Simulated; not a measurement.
# Phonons of LuH₂

LuH₂ in the cubic space group Fm3̄m, with a = 4.958 Å. The plot shows phonons computed with PBEsol from force constants that density-functional perturbation theory gave on 3 × 3 × 3 wavevectors (a plane-wave cutoff of 420 eV and 9 × 9 × 9 k-points), at the computed lattice constants. The density of states beside it is slightly smoothed.

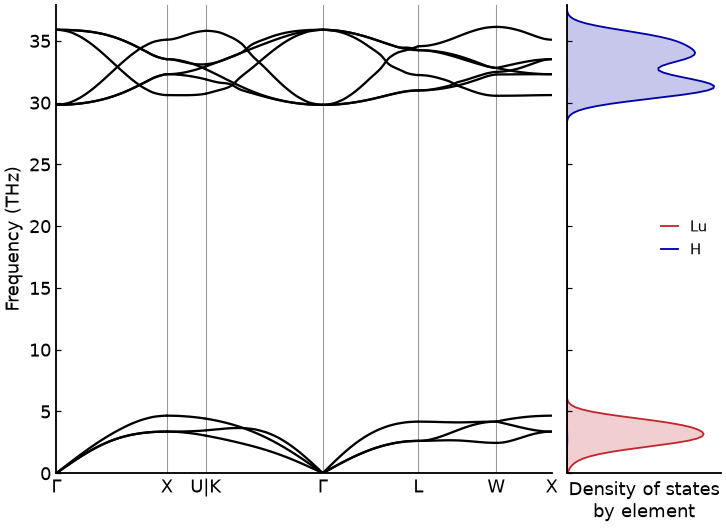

**What is the widest gap in the spectrum on these lines?** It runs from 4.65 to 29.81 THz, with three branches below it.

**How many atoms does the primitive cell hold, judging by the number of branches?** Three: there are 9 branches, three for each atom.

**What is the highest frequency on the path, in THz and in meV?** 36.12 THz, which is 149.4 meV.

**What do the slopes of the acoustic branches at Γ tell?** The slopes of the acoustic branches next to Γ give speeds of sound towards X of 3.1 km/s for the two transverse waves and 3.5 km/s for the longitudinal one.

Under the gap Lu carries nearly 100 % of the kinetic energy, over it H carries nearly 100 %.

The run (DFPT phonons and electron-phonon coupling, PBEsol, LuH2, 3 atoms, k-mesh 9×9×9, cutoff 420 eV, q-mesh 3×3×3, dense mesh 16×16×16) took 2.6 min on 4 threads of Arm Neoverse V1, shared host.
